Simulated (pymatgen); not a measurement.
# Replacing Na by Rb in NaAu₂: what the powder lines tell

NaAu₂ in the cubic space group Fd3̄m, a = 7.790 Å. Kinematic patterns for neutrons of 1.622 Å, with 50 % of the Na atoms replaced at random by Rb. Each pattern is scaled to its strongest line.

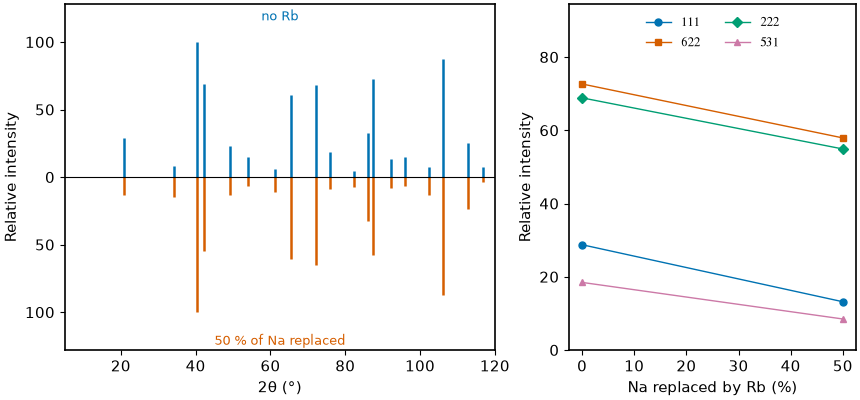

(111) at 20.78° changes most, from 29 % of the strongest line to 13 %. For neutrons Na has a scattering length of 3.6 fm and Rb one of 7.1 fm, so the site's average goes to 5.4 fm. The cell was kept fixed, so the lines stay where they are; in a real solid solution the lattice constants would change too and shift them.

Unless a measurement is named, the values are calculated.

Measured cost of the runs behind these results (pymatgen, neutron powder pattern, NaAu2): 2 runs, 1.5 s each, on 1 thread of Arm Neoverse V2, shared host.
